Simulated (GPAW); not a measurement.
**Bands by layer and vacuum level of the (110) face of fcc Ca (8-atom slab)**

Aim: the bands that angle-resolved photoemission would see on the (110) face of fcc Ca (8-atom slab), and the vacuum level.

Main program and level: GPAW 26.7.0; DFT, PBEsol, PAW datasets of GPAW, plane waves, scalar-relativistic.

**1. Starting point**

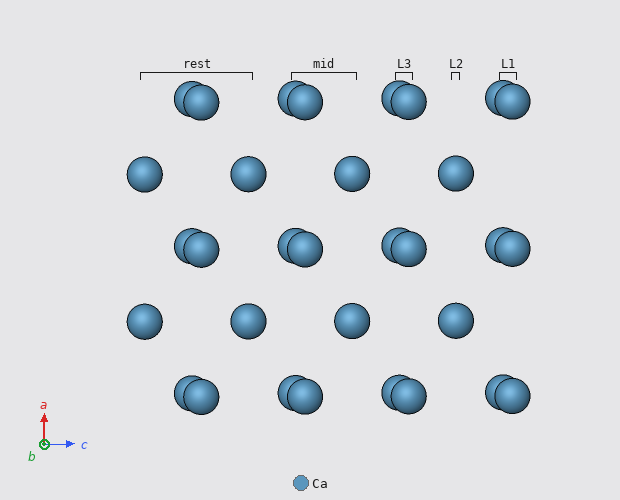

The starting structure, seen from the side, with the c axis across the page (calcium blue). 2×1×1 cells are drawn. Some periodic images of atoms are drawn too.

The cell holds 8 atoms: 8 Ca. Cell: a = 5.588 Å, b = 3.952 Å, c = 29.831 Å, α = 90.0°, β = 90.0°, γ = 90.0°. It derives from Ca. How the cell was made: stoichiometric; both faces alike. Regions: L1, 1 atom (1 Ca); L2, 1 atom (1 Ca); L3, 1 atom (1 Ca); mid, 2 atoms (2 Ca); rest, 3 atoms (3 Ca). Vacuum lies along c.

Coordinates:

```cif
data_structure
_symmetry_space_group_name_H-M 'P 1'
_symmetry_Int_Tables_number 1
_cell_length_a 5.5884
_cell_length_b 3.9516
_cell_length_c 29.8306
_cell_angle_alpha 90.000
_cell_angle_beta 90.000
_cell_angle_gamma 90.000
_cell_volume 658.75
loop_
_atom_site_label
_atom_site_type_symbol
_atom_site_fract_x
_atom_site_fract_y
_atom_site_fract_z
_atom_site_occupancy
Ca1 Ca 0.00000 0.00000 0.73182 1
Ca2 Ca 0.50000 0.50000 0.66558 1
Ca3 Ca 0.00000 0.00000 0.59935 1
Ca4 Ca 0.50000 0.50000 0.53312 1
Ca5 Ca 0.00000 0.00000 0.46688 1
Ca6 Ca 0.50000 0.50000 0.40065 1
Ca7 Ca 0.00000 0.00000 0.33442 1
Ca8 Ca 0.50000 0.50000 0.26818 1
```

**2. Relaxing the atoms**

The cut or typed positions aren't at rest, and spectra shift with geometry, so the relaxation comes first. 2 atoms are held to stand for the bulk.

run.py reads:

```python
import json
import numpy as np
from ase import Atoms
from ase.parallel import paropen
from gpaw import GPAW, PW, FermiDirac, Mixer, MixerDif, setup_paths
from ase.constraints import FixAtoms
from ase.optimize import BFGS

setup_paths.insert(0, '.')
atoms = Atoms(['Ca', 'Ca', 'Ca', 'Ca', 'Ca', 'Ca', 'Ca', 'Ca'],
              cell=[[5.5884, 0.0, 0.0], [0.0, 3.951596, 0.0], [0.0, 0.0, 29.830584]],
              scaled_positions=[[1.0, 0.0, 0.731819], [0.5, 0.5, 0.665585], [1.0, 0.0, 0.599351], [0.5, 0.5, 0.533117], [1.0, 0.0, 0.466883], [0.5, 0.5, 0.400649], [1.0, 0.0, 0.334415], [0.5, 0.5, 0.268181]],
              pbc=(True, True, True))
params = dict(mode=PW(420),
              xc='PBEsol',
              kpts={'size': (6, 8, 1), 'gamma': True},
              occupations=FermiDirac(0.05),
              nbands=-8,
              maxiter=200,
              txt='gs.txt',
              mixer=Mixer(0.05, 8, 80))
atoms.set_constraint(FixAtoms([3, 4]))
atoms.calc = calc = GPAW(**params)
opt = BFGS(atoms, trajectory='relax.traj', logfile='relax.log')
done = opt.run(fmax=0.03, steps=45)
atoms.get_potential_energy()
ef = calc.get_fermi_level()
nk, ns = len(calc.get_ibz_k_points()), calc.get_number_of_spins()
out = dict(free=atoms.get_potential_energy(force_consistent=True), ef=ef, nel=calc.get_number_of_electrons(), cell=atoms.cell[:], frac=atoms.get_scaled_positions(wrap=False),
           eig=[[calc.get_eigenvalues(k, s) for k in range(nk)] for s in range(ns)], forces=atoms.get_forces(apply_constraint=False), done=bool(done))
out['v'] = calc.get_electrostatic_potential().mean(axis=(0, 1))
with paropen('out.json', 'w') as f:
    json.dump(out, f, default=lambda a: a.tolist())
```

Launch:

```
$ gpaw-setup -f PBEsol Ca > setup.log
$ OMP_NUM_THREADS=1 mpirun -n 4 gpaw python run.py > run.log
```

Numbers of over 12 decimals in the logs are rounded to 6 here.

Output:

```text
__  _  _
 | _ |_)|_||  |
 |__||  | ||/\| - 26.7.0

units:  Angstrom and eV
cores:  4
OpenMP: True

Versions:

Paths:

Git-hashes:

OMP_NUM_THREADS: 1

Environment variables:
  GPAW_CPUPY:          False
  GPAW_DEBUG:          False
  GPAW_MPI_BACKEND:    cgpaw
  GPAW_MPI_OPTIONS:    None
  GPAW_NO_C_EXTENSION: False
  GPAW_NO_GPU_MPI:     False
  GPAW_TRACE:          False
  GPAW_USE_GPUS:       False

Input parameters:
  mode=PW(ecut=420.0),
  kpts=MonkhorstPack(size=(6, 8, 1), gamma=True),
  maxiter=200,
  mixer=Pulay(name='pulay', nmaxold=8, beta=0.05, weight=80, sigma=0.015, g_ss=None),
  nbands=-8,
  occupations=Occupations(name='fermi-dirac', width=0.05, fixmagmom=False),
  xc=XC(name='PBEsol')

Diagonalizing LCAO Hamiltonian
Converting LCAO to pw mode
   .-------------.
  /|             |
 * |             |
 | |             |
 | |             |
 | |             |
 | |             |
 | |             |
 | |             |
 | |             |
 | |             |
 | |             |
 Ca|             |
 | |     Ca      |
 | |             |
 | |             |
 | |             |
 Ca|             |
 | |     Ca      |
 | |             |
 | |             |
 | |             |
 Ca|             |
 | |     Ca      |
 | |             |
[...]
Ca|             |
 | |     Ca      |
[...]
| .-------------.
 |/             /
 *-------------*

Atoms  # Å, Bohr magnetons
|   | symbol |        x |        y |         z |    initial magnetic moments |
|---|--------|----------|----------|-----------|-----------------------------|
| 0 |     Ca | 5.588400 | 0.000000 | 21.830588 | ( 0.0000,  0.0000,  0.0000) |
| 1 |     Ca | 2.794200 | 1.975798 | 19.854789 | ( 0.0000,  0.0000,  0.0000) |
| 2 |     Ca | 5.588400 | 0.000000 | 17.878990 | ( 0.0000,  0.0000,  0.0000) |
| 3 |     Ca | 2.794200 | 1.975798 | 15.903191 | ( 0.0000,  0.0000,  0.0000) |
| 4 |     Ca | 5.588400 | 0.000000 | 13.927393 | ( 0.0000,  0.0000,  0.0000) |
| 5 |     Ca | 2.794200 | 1.975798 | 11.951594 | ( 0.0000,  0.0000,  0.0000) |
| 6 |     Ca | 5.588400 | 0.000000 |  9.975795 | ( 0.0000,  0.0000,  0.0000) |
| 7 |     Ca | 2.794200 | 1.975798 |  7.999996 | ( 0.0000,  0.0000,  0.0000) |

Unit cell  # Å
| periodic |        x |        y |         z |   lengths |    angles |
|----------|----------|----------|-----------|-----------|-----------|
|      yes | 5.588400 | 0.000000 |  0.000000 |  5.588400 | 90.000000 |
|      yes | 0.000000 | 3.951596 |  0.000000 |  3.951596 | 90.000000 |
|      yes | 0.000000 | 0.000000 | 29.830584 | 29.830584 | 90.000000 |

Number of symmetries: 4
Symmetry operations  # r_c * U_cc + t_c -> r_c
|   | kind |            matrix            |
|---|------|------------------------------|
| 0 |  E   |  1, 0, 0,  0, 1, 0,  0, 0, 1 |
| 1 |  σ   |  1, 0, 0,  0,-1, 0,  0, 0, 1 |
| 2 |  σ   | -1, 0, 0,  0, 1, 0,  0, 0, 1 |
| 3 |  C2  | -1, 0, 0,  0,-1, 0,  0, 0, 1 |

BZ-sampling:
  Number of BZ points: 48
  Number of IBZ points: 20

  Monkhorst-Pack size: [6, 8, 1]
  Monkhorst-Pack shift: [0.083333, 0.0625, 0.0]

K-points  # in reciprocal-cell coordinates
|     |                                coordinates |     weight |
|-----|--------------------------------------------|------------|
|   0 | (  0.00000000,   0.00000000,   0.00000000) | 0.02083333 |
|   1 | (  0.00000000,   0.12500000,   0.00000000) | 0.04166667 |
|   2 | (  0.00000000,   0.25000000,   0.00000000) | 0.04166667 |
|   3 | (  0.00000000,   0.37500000,   0.00000000) | 0.04166667 |
|   4 | (  0.00000000,   0.50000000,   0.00000000) | 0.02083333 |
|   5 | (  0.16666667,   0.00000000,   0.00000000) | 0.04166667 |
|   6 | (  0.16666667,   0.12500000,   0.00000000) | 0.08333333 |
|   7 | (  0.16666667,   0.25000000,   0.00000000) | 0.08333333 |
|   8 | (  0.16666667,   0.37500000,   0.00000000) | 0.08333333 |
|   9 | (  0.16666667,   0.50000000,   0.00000000) | 0.04166667 |
| ... |                                            |            |
|  19 | (  0.50000000,   0.50000000,   0.00000000) | 0.02083333 |

Plane wave coefficients: 12941
Cutoff: 420.0 eV

Spin-components: 1 (collinear spins)
Bands:           48
Projectors:      40
Spin-degeneracy: 2
Datatype:        complex128

  Storage: CPU
  Wave functions: 198_773_760 bytes (49_693_440 per core)
  Projectors: 91_104_640 bytes (22_776_160 per core)

Parallelization:
  kpt:    4
  domain: 1
  band:   1

Density:
  Valence electrons: 80.0
  Components: 1
  Grid points: [ 27  20 144]
  Charge: 0.0  # |e|

Potential:
  Grid points: [ 27  20 144]

species:
  Ca:
    name:    Calcium
    Z:       20.0
    valence: 10
    core:    10
    charge:  0.0  # [|e|]
    compensation charges:
      type: gauss
      rc: 0.37  # [Å]
      lmax: 2
    cutoffs:
      filter: 2.10  # [Å]
      core: 1.17  # [Å]
    projectors
    | kind |    occ | energy [eV] | rcut [Å] |
    |------|--------|-------------|----------|
    |   3s |  2.000 |     -46.952 |    1.175 |
    |   4s |  2.000 |      -3.764 |    1.175 |
    |   3p |  6.000 |     -27.950 |    1.154 |
    |    p |        |      -0.738 |    1.154 |
    |    d |        |       0.000 |    0.937 |

    Using partial waves for Ca as LCAO basis

Reference energy: -147900.420634  # eV

eigensolver:
  PPCG
  Converge bands: occupied
  niter=2

density mixing:
  Pulay-Mixer
  Linear mixing parameters: 0.05
  Old densities: 8
  Fourier metric: weight=80, sigma=0.015

occupation numbers:
  Fermi-Dirac:
    width: 0.0500  # eV

poisson solver:
  ecut: 3360.0  # eV

xc functional:
  name: PBEsol with 2 nearest neighbor stencil

Initialization done in: 3.802 s

convergence criteria:
- Maximum [total energy] change in last 3 cyles: 0.0005 eV / valence electron
- Maximum integral of absolute [dens]ity change: 0.0001 electrons / valence electron
- Maximum integral of absolute [eigenst]ate change: 4e-08 eV^2 / valence electron
maximum number of iterations: 200

SCF iterations
|iter     |     time |      energy | eigst |  dens |
|---------|----------|-------------|-------|-------|
|iter:   1|       0s |  -14.006748 | +0.16 |       |
|iter:   2|       3s |  -15.928434 | -0.63 | -1.48 |
|iter:   3|       6s |  -16.326350 | -1.33 | -1.49 |
|iter:   4|       9s |  -16.274136 | -1.95 | -1.47 |
|iter:   5|      12s |  -15.985979 | -1.98 | -1.51 |
|iter:   6|      15s |  -16.020992 | -2.48 | -1.73 |
|iter:   7|      18s |  -16.036650 | -2.97 | -1.75 |
|iter:   8|      21s |  -16.031634c| -3.04 | -1.76 |
|iter:   9|      25s |  -16.056395c| -2.60 | -1.81 |
|iter:  10|      27s |  -16.052177c| -3.47 | -2.25 |
[...]
Free energy:     -16.167046
  Extrapolated:    -16.114060

dipole moment: (-74.112707, -52.405604, 0.000187)  # |e|*Ang

Fermi level: 0.384
Eigenvalues  # (at kpt = [0.000, 0.000, 0.000])
| band index |      eig [eV] | occ [0-2] |
|------------|---------------|-----------|
[...]
|        ... |               |           |
[...]
No gap
No difference between direct/indirect transitions

Forces  # eV/Ang
|       x |       y |        z |
|---------|---------|----------|
[...]
Force computation time: 0.524  # s
   .-------------.
  /|             |
 * |             |
[...]
Ca|             |
[...]
| |     Ca      |
[...]
Ca|             |
 | |     Ca      |
[...]
Ca|             |
 | |     Ca      |
[...]
Ca|             |
[...]
| |     Ca      |
[...]
| .-------------.
 |/             /
 *-------------*

Atoms  # Å, Bohr magnetons
|   | symbol |        x |         y |         z |    initial magnetic moments |
|---|--------|----------|-----------|-----------|-----------------------------|
[...]
Unit cell  # Å
| periodic |        x |        y |         z |   lengths |    angles |
|----------|----------|----------|-----------|-----------|-----------|
|      yes | 5.588400 | 0.000000 |  0.000000 |  5.588400 | 90.000000 |
|      yes | 0.000000 | 3.951596 |  0.000000 |  3.951596 | 90.000000 |
|      yes | 0.000000 | 0.000000 | 29.830584 | 29.830584 | 90.000000 |

Initialization done in: 0.613 s

convergence criteria:
- Maximum [total energy] change in last 3 cyles: 0.0005 eV / valence electron
- Maximum integral of absolute [dens]ity change: 0.0001 electrons / valence electron
- Maximum integral of absolute [eigenst]ate change: 4e-08 eV^2 / valence electron
maximum number of iterations: 200

SCF iterations
|iter     |     time |      energy | eigst |  dens |
|---------|----------|-------------|-------|-------|
|iter:   1|     449s |  -16.118789c| -2.81 |       |
[...]
|iter:  11|     480s |  -16.115557c| -6.80 | -4.05c|
|iter:  12|     483s |  -16.115559c| -7.12 | -4.15c|
|iter:  13|     486s |  -16.115555c| -7.50c| -4.42c|

Converged in 13 steps
SCF loop duration: 38.933 s (2.995 s/step)
Energy contributions relative to reference atoms: (reference = -147900.420634)

Energy contributions:
  Kinetic:          -3.486155
  Coulomb:          19.717723
  Zero:             -3.976132
  External:          0.000000
  Xc:              -28.318113
  Entropy:          -0.105758
  Spinorbit:         0.000000
  ----------------------------
  Free energy:     -16.168434
  Extrapolated:    -16.115555

dipole moment: (-74.111946, -52.405066, 0.002763)  # |e|*Ang

Fermi level: 0.384
Eigenvalues  # (at kpt = [0.000, 0.000, 0.000])
| band index |      eig [eV] | occ [0-2] |
|------------|---------------|-----------|
[...]
|        ... |               |           |
[...]
No gap
No difference between direct/indirect transitions

Forces  # eV/Ang
|       x |       y |        z |
|---------|---------|----------|
[...]
Force computation time: 0.512  # s
   .-------------.
  /|             |
 * |             |
[...]
Ca|             |
[...]
| |     Ca      |
[...]
Ca|             |
 | |     Ca      |
[...]
Ca|             |
 | |     Ca      |
[...]
Ca|             |
[...]
| |     Ca      |
 | |             |
 | |             |
 | |             |
 | |             |
 | |             |
 | |             |
 | |             |
 | |             |
 | .-------------.
 |/             /
 *-------------*

Atoms  # Å, Bohr magnetons
|   | symbol |        x |         y |         z |    initial magnetic moments |
|---|--------|----------|-----------|-----------|-----------------------------|
| 0 |     Ca | 5.588400 |  0.000000 | 21.525947 | ( 0.0000,  0.0000,  0.0000) |
| 1 |     Ca | 2.794200 |  1.975798 | 19.707881 | ( 0.0000,  0.0000,  0.0000) |
| 2 |     Ca | 5.588400 | -0.000000 | 17.800897 | ( 0.0000,  0.0000,  0.0000) |
| 3 |     Ca | 2.794200 |  1.975798 | 15.903191 | ( 0.0000,  0.0000,  0.0000) |
| 4 |     Ca | 5.588400 |  0.000000 | 13.927393 | ( 0.0000,  0.0000,  0.0000) |
| 5 |     Ca | 2.794200 |  1.975798 | 12.031198 | ( 0.0000,  0.0000,  0.0000) |
| 6 |     Ca | 5.588400 |  0.000000 | 10.123104 | ( 0.0000,  0.0000,  0.0000) |
| 7 |     Ca | 2.794200 |  1.975798 |  8.303082 | ( 0.0000,  0.0000,  0.0000) |

Unit cell  # Å
| periodic |        x |        y |         z |   lengths |    angles |
|----------|----------|----------|-----------|-----------|-----------|
|      yes | 5.588400 | 0.000000 |  0.000000 |  5.588400 | 90.000000 |
|      yes | 0.000000 | 3.951596 |  0.000000 |  3.951596 | 90.000000 |
|      yes | 0.000000 | 0.000000 | 29.830584 | 29.830584 | 90.000000 |

Initialization done in: 0.619 s

convergence criteria:
- Maximum [total energy] change in last 3 cyles: 0.0005 eV / valence electron
- Maximum integral of absolute [dens]ity change: 0.0001 electrons / valence electron
- Maximum integral of absolute [eigenst]ate change: 4e-08 eV^2 / valence electron
maximum number of iterations: 200

SCF iterations
|iter     |     time |      energy | eigst |  dens |
|---------|----------|-------------|-------|-------|
|iter:   1|     490s |  -16.128284c| -2.26 |       |
[...]
|iter:   6|     505s |  -16.118238c| -4.52 | -3.02 |
|iter:   7|     508s |  -16.116855c| -4.34 | -2.81 |
|iter:   8|     511s |  -16.116899c| -5.18 | -3.27 |
|iter:   9|     514s |  -16.116948c| -5.50 | -3.35 |
|iter:  10|     517s |  -16.116958c| -5.34 | -3.27 |
|iter:  11|     520s |  -16.116920c| -6.12 | -3.68 |
|iter:  12|     522s |  -16.116932c| -6.76 | -3.84 |
|iter:  13|     525s |  -16.116917c| -6.71 | -3.97 |
|iter:  14|     528s |  -16.116922c| -7.38 | -4.22c|
|iter:  15|     531s |  -16.116923c| -7.58c| -4.42c|

Converged in 15 steps
SCF loop duration: 44.229 s (2.949 s/step)
Energy contributions relative to reference atoms: (reference = -147900.420634)

Energy contributions:
  Kinetic:          -3.036295
  Coulomb:          19.437217
  Zero:             -3.980774
  External:          0.000000
  Xc:              -28.484422
  Entropy:          -0.105298
  Spinorbit:         0.000000
  ----------------------------
  Free energy:     -16.169572
  Extrapolated:    -16.116923

dipole moment: (-74.111148, -52.404502, 0.003328)  # |e|*Ang

Fermi level: 0.382
Eigenvalues  # (at kpt = [0.000, 0.000, 0.000])
| band index |      eig [eV] | occ [0-2] |
|------------|---------------|-----------|
[...]
|        ... |               |           |
[...]
|         40 |         0.653 |     0.009 |
|         41 |         0.735 |     0.002 |
|         42 |         0.971 |     0.000 |
|         43 |         1.053 |     0.000 |
|         44 |         1.079 |     0.000 |
|         45 |         1.162 |     0.000 |
|         46 |         1.314 |     0.000 |
|         47 |         1.365 |     0.000 |

No gap
No difference between direct/indirect transitions

Forces  # eV/Ang
|       x |       y |        z |
|---------|---------|----------|
| 0.00000 | 0.00000 |  0.02028 |  # Ca   0
| 0.00000 | 0.00000 | -0.02721 |  # Ca   1
| 0.00000 | 0.00000 |  0.00544 |  # Ca   2
| 0.00000 | 0.00000 | -0.07648 |  # Ca   3
| 0.00000 | 0.00000 |  0.07762 |  # Ca   4
| 0.00000 | 0.00000 | -0.00915 |  # Ca   5
| 0.00000 | 0.00000 |  0.02632 |  # Ca   6
| 0.00000 | 0.00000 | -0.01744 |  # Ca   7

Force computation time: 0.498  # s

timing:  # [seconds]
  Total:  538.409  # ━━━━━━━━━━━━━━━━━━━━━━━━━━━━━━━━━━━━━━━━━━━━━━━━━━━━━━━━
  Init:     3.479  # ╸
  SCF:    521.447  # ━━━━━━━━━━━━━━━━━━━━━━━━━━━━━━━━━━━━━━━━━━━━━━━━━━━━━━
  Forces:   5.850  # ╸
  Move:     6.688  # ╸

Max RSS: 375.000  # MiB
```

The job ended after 9 min (4 MPI ranks of Intel Xeon Platinum 8488C (Sapphire Rapids), shared host; 36 min of CPU time).

The steps of the relaxation:

```tsv
step	energy less that of the first step (eV)	largest force (eV/Å)
1	0.0000	0.1905
2	-0.0012	0.1846
3	-0.0278	0.0947
4	-0.0353	0.0990
5	-0.0356	0.0879
6	-0.0385	0.0611
7	-0.0452	0.0537
8	-0.0483	0.0576
9	-0.0473	0.1728
10	-0.0589	0.0522
11	-0.0604	0.0398
12	-0.0617	0.0272
```

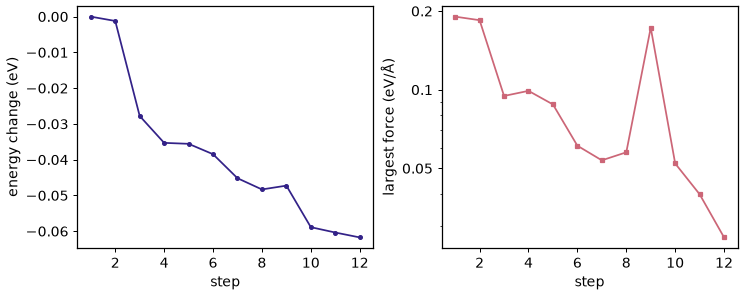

Energy and largest force along the relaxation.

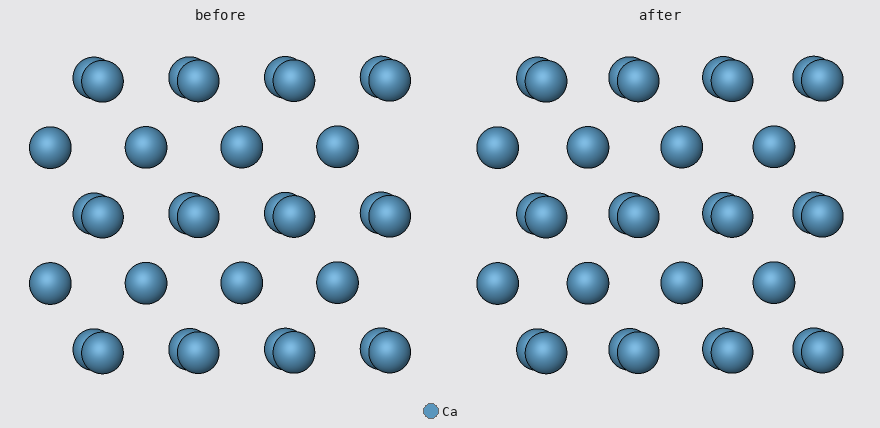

Before and after, at one scale.

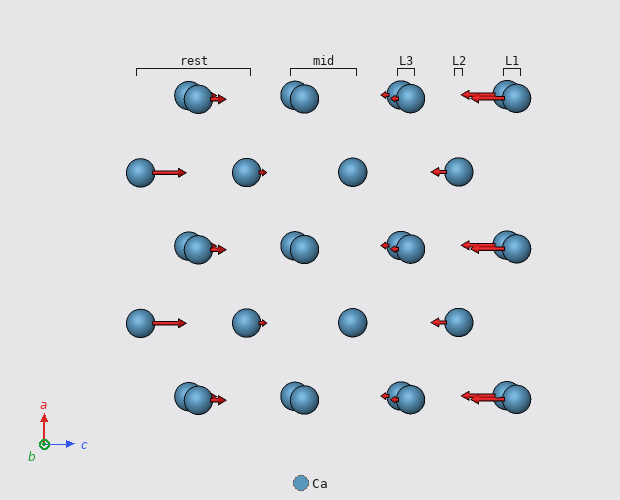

Displacements in the relaxation, exaggerated; the longest in the cell stands for 0.30 Å. 2×1×1 cells are drawn. Some periodic images of atoms are drawn too.

The atoms that moved most (Å):

```tsv
atom	dx	dy	dz	length
Ca1	0.000	0.000	-0.305	0.305
Ca8	0.000	0.000	0.303	0.303
Ca7	0.000	0.000	0.147	0.147
Ca2	0.000	0.000	-0.147	0.147
Ca6	0.000	0.000	0.080	0.080
Ca3	0.000	0.000	-0.078	0.078
```

Final coordinates:

```xyz
8
Lattice="5.5884 0.0000 0.0000 0.0000 3.9516 0.0000 0.0000 0.0000 29.8306" Properties=species:S:1:pos:R:3
Ca    5.5884    0.0000   21.5259
Ca    2.7942    1.9758   19.7079
Ca    5.5884    0.0000   17.8009
Ca    2.7942    1.9758   15.9032
Ca    5.5884    0.0000   13.9274
Ca    2.7942    1.9758   12.0312
Ca    5.5884    0.0000   10.1231
Ca    2.7942    1.9758    8.3031
```

Numbers from this step:

| Property | Result |
| --- | --- |
| free energy | -16.17 eV |
| Fermi energy | 0.3817 eV |
| work function, upper face | 2.837 eV |
| work function, lower face | 2.837 eV |

The relaxation ends 7.7 meV an atom lower, with a reported largest force of 0.027 eV/Å.

(Part 1 of 2 ends here.)

[Logs are printed without paths, hosts, clocks, repeated set-up lines and the standing remarks that a program may print on its own settings, such as how far it seeks lower states.]

[Hosts, paths, dates, database ids (printed as entryN), source tags and the programs' standing remarks are cut or masked in the printed files.]

[Maps of the electrostatic potential energy from the unnamed code leave out the sawtooth potential of an applied field or a dipole correction, so their vacuum need not be flat; work functions include it.]
